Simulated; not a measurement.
# Single-point calculation of MnCl$_{2}$ (part 1 of 2)

System: MnCl$_{2}$ (R-3m, 6 atoms in the cell).
Method: DFT PBE, spin-orbit coupling, plane waves, PAW.

The structure derives from an entry of the Crystallography Open Database. It belongs to a series of runs on one base structure; here: canted directions held. Figures and captions count atoms from 1; the log counts them from 0 in places.

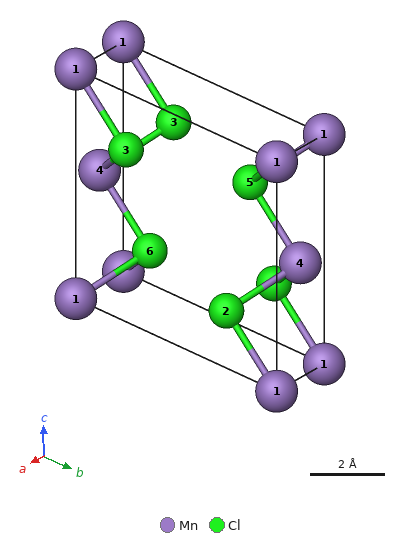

Figure 1. The structure as given in the input (ball-and-stick view of the reduced cell, seen slightly off an axis; atoms are numbered from 1 in the order of the input). Near neighbours in the crystal (not all of them lie inside the picture): Mn has 6 Cl at 2.58 Å; Cl has 3 Mn at 2.58 Å.

The input:
```yaml
crystal:
  lattice:
    - [1.84300034, 1.06405674, 5.82333083]
    - [-1.84300034, -1.06405675, 11.64666166]
    - [0.0, -4.25622698, 11.64666166]
  atoms:
    - { symbol: Mn, position: [0.0, 0.0, 0.0], spin: 5.0, spin_axis: [0.0, 0.0, 1.0] }
    - { symbol: Cl, position: [0.25, 0.25, 0.0] }
    - { symbol: Cl, position: [0.75, 0.75, 0.0] }
    - { symbol: Mn, position: [0.0, 0.0, 0.5], spin: 5.0, spin_axis: [1.0, 0.0, 0.0] }
    - { symbol: Cl, position: [0.25, 0.25, 0.5] }
    - { symbol: Cl, position: [0.75, 0.75, 0.5] }
basis:
  ecutwfc: 420
  ecutrho_ratio: 4
kpoints:
  mp_grid: { grid: [6, 6, 6] }
hamiltonian:
  xc: pbe
scf:
  occupations: { method: gaussian, width: 0.05 }
  lower_state_search: "off"
  max_iter: 150
output:
  forces: true
  stress: true
  eigenvalues: true
  populations: true
  hubbard: { sites: [{ site: 0, l: d }, { site: 3, l: d }] }
  write_density: true
  write_potential: true
  elf: true
  volumetric_format: npy
magnetization:
  noncollinear: true
  spin_orbit: true
  spin_locking: { lock_directions: true }
```

Hardware: 4 threads of Intel Xeon (Granite Rapids), 16 GiB of memory available, shared host.

Launched with:
```bash
dft run input.yaml --threads 4 --pin off --max-ram 6144MiB --backend cpu --events-out ev --progress --plain --runs-dir out
```

Output:
```
Warning: output.stress: scf.convergence.dr2_threshold = 1e-7 eV (the SCF's general default) is looser than the 6e-10 eV advised for a printed stress (1e-10 eV for each atom of the cell: 6). What an SCF threshold leaves in a stress goes as its square root, and in the free energy as the threshold itself, and one threshold admits the most on a small cell: of the crystals measured, under no hybrid functional and no lock of the moments, on runs that ended without the residual-converged pass, on stresses that held no estimate of that error, the worst erred by over 100 MPa in a component at 1e-7 eV an atom and by under 5 at 1e-10. Set scf.convergence.dr2_threshold to 6e-10 eV or tighter. The threshold is an SCF's pass mark: one that does not reach it within its budget of iterations ends unconverged, or closes short of it on a stop that the run arms, and scf.convergence.dr2_threshold's page says what that costs each kind of run
Warning: output.stress: the lock of the moments that magnetization.spin_locking holds to the close lets an SCF meet its threshold on dr2 anywhere within the lock's freeze window, and the stress can move with the moments there: no threshold on dr2 bounds that. The window is the square root of the freeze energy over magnetization.spin_locking.lambda. Set magnetization.spin_locking.freeze_energy_tol to 1e-7 of magnetization.spin_locking.lambda or tighter (1e-7 eV at magnetization.spin_locking.lambda's default), and hold the SCF's own gates tight with it: the threshold on dr2 and, on a non-collinear run, whose gate on the magnetisation can be let go, scf.convergence.magnetization_residual_energy_tol, under 2e-7 eV over the cell's volume in cubic angstroms (a run under these bars is not thereby shown to hold its stress)
basis.fft_grid_basis auto: the FFT boxes are laid along the combinations [[1, 0, 0], [-2, 1, 0], [0, -1, 1]] of the cell's own vectors, 6.200, 6.384 and 3.686 Å long. The dense box has 45×45×25 points. Along the cell's own vectors, as sized, it would have 45×80×90, 6.40 times as many. basis.fft_grid_basis: typed keeps the cell's own vectors: state it where this run's energies or levels are differenced outside the engine with another run's, or held beside a run that keeps those vectors. Those combinations have planes normal to reciprocal vector 3, as the cell's own vectors have. Each planar average written beside output.write_density, output.write_potential has a row for each plane of the box: 25. The volumetric files lie along those combinations, not along the cell's own vectors: a cube or XSF file states them, and fields.json those of NumPy files.
Engine: dft, x86_64-unknown-linux-gnu
Pseudopotentials: kind: paw_fr
Pseudopotential: Mn, paw_fr, valence charge 15, recommended cutoff 420 eV (normal), Mn.paw#standard-fr
Pseudopotential: Cl, paw_fr, valence charge 7, recommended cutoff 420 eV (normal), Cl.paw#standard-fr
Functional definition: PBE
  parameter kappa = 0.804
  parameter beta = 0.06672455060314922
  exchange = pbe_x(kappa = kappa, mu = beta*pi^2/3)
  correlation = pbe_c(beta = beta)
Crystal: 6 atoms, lattice volume = 137.039 Å³
Basis set: ecut = 420 eV, 2679 PW (Γ), FFT grids on a1, −2a1+a2, −a2+a3, exchange–correlation on 90×90×50 points (8 copies of the dense FFT grid, shifted against one another)
Bands: 70, of which v1, the nominal top of the filled ones, is band 58 counted from 1 (57 counted from 0)
Symmetry: 2 space group operations
Magnetic group: BNS 2.4 (UNI 4), of the structure as read, at distance tolerance 5.2e-5 Å
k-points: 112 of 216
Projection manifold: j_resolved (fully-relativistic pseudo-atomic orbitals)
Non-local potential: Mn, projectors of the file, l = 0: 3, l = 1: 4, l = 2: 6, l = 3: 2
Non-local potential: Cl, projectors of the file, l = 0: 2, l = 1: 4, l = 2: 4
PAW form: soft (Blöchl's): semilocal exchange-correlation on the pseudo side does not see the compensation charge
PAW one-centre angular grid: Mn, 590 points (default); XC on 64 Gauss nodes
PAW one-centre angular grid: Cl, 110 points (default); XC on 64 Gauss nodes
Initial density: superposition of atomic densities (chi_scale 0.1, normalization cell, long waves kept (reshape's long-wave potential 0.22 eV rms))
Starting moments: Σ|m| = 10 μB on 2 of 6 sites
Initial wavefunctions: pseudopotential atomic-orbital guess
Functional: x = pbe(κ = 0.804, μ = 0.2195149727645171), c = pbe(β = 0.06672455060314922)
SCF iter   1: F=-11727.018251 eV  HF=-12149.116185 eV  |F-HF|=4.22e2  |Δ(HF+E_count)|=         —  Δρ=4.89e-1  dr2=4.53e2  dr2_m=4.39e1  ethr=3.10e-3  |M|=4.95e-1 ∫|m|=1.65e0 μB  |m|>n=0.0e0 m-floor=0.0e0 τ_xc=3.3e-3 mc-row=0.0e0  β_m=0.30  ⟨swp⟩=10.0  Hψ=39741  notcnv=0
preconditioner: auto → Kerker (q_TF=auto, 2.364 Å⁻¹)  [metal: Δε(μ)=0.002 eV  Ē_g=6.531 eV  σ=0.050 eV  W_gap=0.03  n_scr=30 (ndim 8)  ℏωp=20.6 eV  f_vac=0.043  D(μ)=5.91/eV (n_scr^D=56)]
spin=Noncollinear: Kerker preconditioning applied to the charge; magnetization (m_x, m_y, m_z) channels mix plain (no charge-response kernel on spin).
SCF iter   2: F=-12105.842841 eV  HF=-12127.732688 eV  |F-HF|=2.19e1  |Δ(HF+E_count)|=    2.14e1  Δρ=1.56e-1  dr2=2.15e1  dr2_m=6.86e-1  ethr=3.10e-3  |M|=6.87e0 ∫|m|=9.67e0 μB  |m|>n=0.0e0 m-floor=0.0e0 τ_xc=7.3e-2 mc-row=0.0e0  β_m=0.27  ⟨swp⟩=7.7  Hψ=26134  notcnv=0  defer=586
preconditioner: auto → Resta (q_TF=auto, 2.364 Å⁻¹)  ε∞=5.7  [insulator: Δε(μ)=0.418 eV  Ē_g=9.441 eV  σ=0.050 eV  W_gap=1.00  n_scr=30 (ndim 8)  ℏωp=20.6 eV  f_vac=0.021  D(μ)=0.00/eV (n_scr^D=0)  ε∞_Penn≈5.7]
spin=Noncollinear: Resta preconditioning applied to the charge; magnetization (m_x, m_y, m_z) channels mix plain (no charge-response kernel on spin).
SCF iter   3: F=-12118.167999 eV  HF=-12123.001338 eV  |F-HF|=4.83e0  |Δ(HF+E_count)|=    4.73e0  Δρ=7.85e-2  dr2=5.85e0  dr2_m=9.40e-1  ethr=3.10e-3  |M|=7.06e0 ∫|m|=9.78e0 μB  |m|>n=0.0e0 m-floor=0.0e0 τ_xc=5.1e-2 mc-row=0.0e0  β_m=0.44  ⟨swp⟩=4.2  Hψ=18168  notcnv=0  defer=588
SCF iter   4: F=-12122.029502 eV  HF=-12122.159283 eV  |F-HF|=1.30e-1  |Δ(HF+E_count)|=   8.42e-1  Δρ=2.63e-2  dr2=6.69e-1  dr2_m=4.33e-1  ethr=3.10e-3  |M|=6.91e0 ∫|m|=9.81e0 μB  |m|>n=0.0e0 m-floor=0.0e0 τ_xc=4.3e-2 mc-row=0.0e0  β_m=0.67  ⟨swp⟩=4.0  Hψ=17075  notcnv=0  defer=633
SCF iter   5: F=-12122.455020 eV  HF=-12122.476749 eV  |F-HF|=2.17e-2  |Δ(HF+E_count)|=   3.17e-1  Δρ=3.12e-2  dr2=2.02e-1  dr2_m=6.10e-1  ethr=1.15e-3  |M|=7.57e0 ∫|m|=9.87e0 μB  |m|>n=0.0e0 m-floor=0.0e0 τ_xc=4.6e-2 mc-row=0.0e0  β_m=0.49  ⟨swp⟩=3.1  Hψ=14076  notcnv=0  defer=624
SCF iter   6: F=-12122.285968 eV  HF=-12122.359512 eV  |F-HF|=7.35e-2  |Δ(HF+E_count)|=   1.17e-1  Δρ=8.73e-3  dr2=1.25e-1  dr2_m=3.10e-2  ethr=3.47e-4  |M|=7.04e0 ∫|m|=9.84e0 μB  |m|>n=0.0e0 m-floor=0.0e0 τ_xc=4.3e-2 mc-row=0.0e0  β_m=0.60  ⟨swp⟩=2.9  Hψ=11232  notcnv=0  defer=624
SCF iter   7: F=-12122.325198 eV  HF=-12122.359053 eV  |F-HF|=3.39e-2  |Δ(HF+E_count)|=   4.59e-4  Δρ=4.78e-3  dr2=4.24e-2  dr2_m=5.66e-3  ethr=2.16e-4  |M|=7.03e0 ∫|m|=9.84e0 μB  |m|>n=0.0e0 m-floor=0.0e0 τ_xc=4.3e-2 mc-row=0.0e0  β_m=0.80  ⟨swp⟩=2.0  Hψ=8305  notcnv=0  defer=624
SCF iter   8: F=-12122.350287 eV  HF=-12122.353960 eV  |F-HF|=3.67e-3  |Δ(HF+E_count)|=   5.09e-3  Δρ=1.86e-3  dr2=5.02e-3  dr2_m=2.17e-3  ethr=7.31e-5  |M|=7.05e0 ∫|m|=9.84e0 μB  |m|>n=0.0e0 m-floor=0.0e0 τ_xc=4.2e-2 mc-row=0.0e0  β_m=0.90  ⟨swp⟩=2.6  Hψ=11018  notcnv=0  defer=624
SCF iter   9: F=-12122.353082 eV  HF=-12122.354067 eV  |F-HF|=9.85e-4  |Δ(HF+E_count)|=   1.07e-4  Δρ=8.09e-4  dr2=1.15e-3  dr2_m=4.02e-4  ethr=8.66e-6  |M|=7.05e0 ∫|m|=9.84e0 μB  |m|>n=0.0e0 m-floor=0.0e0 τ_xc=4.2e-2 mc-row=0.0e0  β_m=0.95  ⟨swp⟩=2.1  Hψ=9790  notcnv=0  defer=624
SCF iter  10: F=-12122.353938 eV  HF=-12122.353910 eV  |F-HF|=2.83e-5  |Δ(HF+E_count)|=   1.57e-4  Δρ=3.44e-4  dr2=2.02e-5  dr2_m=6.66e-5  ethr=1.98e-6  |M|=7.05e0 ∫|m|=9.84e0 μB  |m|>n=0.0e0 m-floor=0.0e0 τ_xc=4.2e-2 mc-row=0.0e0  β_m=0.83  ⟨swp⟩=2.0  Hψ=11024  notcnv=0  defer=624
SCF iter  11: F=-12122.353941 eV  HF=-12122.353919 eV  |F-HF|=2.20e-5  |Δ(HF+E_count)|=   9.40e-6  Δρ=3.31e-4  dr2=1.07e-5  dr2_m=6.65e-5  ethr=3.49e-8  |M|=7.05e0 ∫|m|=9.84e0 μB  |m|>n=0.0e0 m-floor=0.0e0 τ_xc=4.2e-2 mc-row=0.0e0  β_m=0.63  ⟨swp⟩=3.0  Hψ=11403  notcnv=0  defer=624
SCF iter  12: F=-12122.353919 eV  HF=-12122.353916 eV  |F-HF|=3.46e-6  |Δ(HF+E_count)|=   3.55e-6  Δρ=7.49e-5  dr2=2.78e-6  dr2_m=3.13e-6  ethr=1.85e-8  |M|=7.05e0 ∫|m|=9.84e0 μB  |m|>n=0.0e0 m-floor=0.0e0 τ_xc=4.2e-2 mc-row=0.0e0  β_m=0.82  ⟨swp⟩=2.0  Hψ=11028  notcnv=0  defer=624
SCF iter  13: F=-12122.353919 eV  HF=-12122.353919 eV  |F-HF|=1.86e-7  |Δ(HF+E_count)|=   3.20e-6  Δρ=1.73e-5  dr2=3.84e-7  dr2_m=7.60e-8  ethr=4.78e-9  |M|=7.05e0 ∫|m|=9.84e0 μB  |m|>n=0.0e0 m-floor=0.0e0 τ_xc=4.2e-2 mc-row=0.0e0  β_m=0.71  ⟨swp⟩=2.0  Hψ=11460  notcnv=0  defer=624
SCF iter  14: F=-12122.353919 eV  HF=-12122.353919 eV  |F-HF|=1.38e-7  |Δ(HF+E_count)|=   2.20e-7  Δρ=6.21e-6  dr2=5.26e-8  dr2_m=1.10e-9  ethr=1.72e-10  |M|=7.05e0 ∫|m|=9.84e0 μB  |m|>n=0.0e0 m-floor=0.0e0 τ_xc=4.2e-2 mc-row=0.0e0  ⟨swp⟩=17.1  Hψ=64339  notcnv=0
SCF 1 converged in 14 iterations: F = -12122.353919 eV  dr2 = 5.26e-8
  greatest PAW one-centre occupation: 1.001 electrons in one spin orbital (limit 2), on the Mn atom at site 0 (counted from 0), in its partial waves of l = 1
```

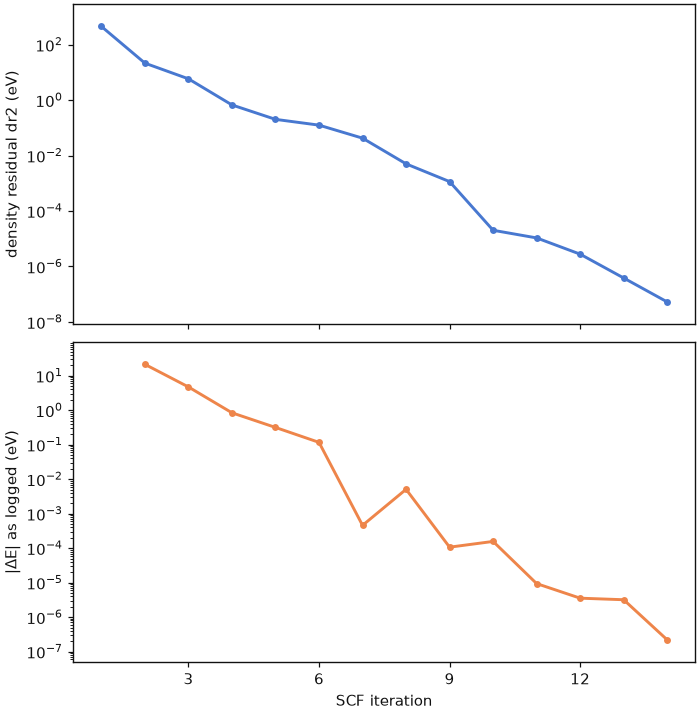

Figure 2. Convergence of the self-consistent field: density residual dr2 and size of the energy change against the SCF iteration. The residual falls at every step.

```
SCF converged after 14 iterations
Stability not checked: this state was not tested for a lower state beside it, because a magnetisation constraint still acts at the end of the SCF (magnetization_constraint; see scf.lower_state_search)
Magnetization: |M| = 7.0480 μB,  M = (+4.9837, +0.0000, +4.9837) μB
Absolute magnetization: 9.8428 μB (∫|m|, with the PAW one-centre terms)
  site 0: m = (-0.0018, +0.0000, +4.3996) μB, |m| = 4.3996 μB  (R = 1.06 Å)
  site 1: m = (+0.0748, +0.0000, +0.0381) μB, |m| = 0.0840 μB  (R = 1.06 Å)
  site 2: m = (+0.0748, +0.0000, +0.0381) μB, |m| = 0.0840 μB  (R = 1.06 Å)
  site 3: m = (+4.3996, +0.0000, -0.0018) μB, |m| = 4.3996 μB  (R = 1.06 Å)
  site 4: m = (+0.0382, -0.0000, +0.0750) μB, |m| = 0.0841 μB  (R = 1.06 Å)
  site 5: m = (+0.0382, -0.0000, +0.0750) μB, |m| = 0.0841 μB  (R = 1.06 Å)
--- Magnetisation constraints (ε_frz = 1.0e-4 eV) ---
  site  kind           target                            achieved (μB)             |Δ|max (μB)  g (eV/μB)                   λ_eff  esc  ok   flags
  0     per_site_axis  ê (+0.000, +0.000, +1.000) ≥0.00  (-0.002, +0.000, +4.400)  1.75e-3      (-3.5e-3, +7.6e-6, +0.0e0)  1.000  0    yes
  3     per_site_axis  ê (+1.000, +0.000, +0.000) ≥0.00  (+4.400, +0.000, -0.002)  1.75e-3      (+0.0e0, +9.2e-6, -3.5e-3)  1.000  0    yes
Free energy (F): -12122.353919 eV
Harris-Foulkes:  -12122.353919 eV  (|F-HF|=1.38e-7)
Internal energy: -12122.353919 eV  (E = F + TS)
E sigma→0 (E₀):  -12122.353919 eV
Fermi energy:    5.654853 eV
--- Per-component energies (eV) ---
  E_band       = -812.014471
  E_kinetic    = 1238.394949
  E_local      = -7030.507901  (includes V_loc(G=0)·N_el)
  E_nonlocal   = 622.912184
  E_hartree    = 2867.687158
  E_xc         = -647.587229
  E_vxc        = -767.905545  (∫ρ·V_xc dr)
  E_paw        = -5254.256874  (= ΣΔE_a)
  E_vpaw       = -610.274246  (= ΣTr[D̂ρ^β])
  E_aug_tail   = 0.000338  (compensation charges beyond the density's cutoff)
  E_constr_dc  = 0.000012  (∫m·b dr)
  E_ewald      = -3918.996544
  E_smearing   = -0.000000  (= −TS)
  E_closure    = -0.000000  (closes the sum)
  E_penalty    = 0.000006  (constraint; not in F)
  Σ components = -12122.353919   (vs F -12122.353919, Δ=0.00e0)
```

Run time: the run behind this (6 atoms in its input) needed 84 s (wall time) on 4 threads of Intel Xeon 6975P-C (Granite Rapids). The machine was shared with other jobs. The program was a development build.
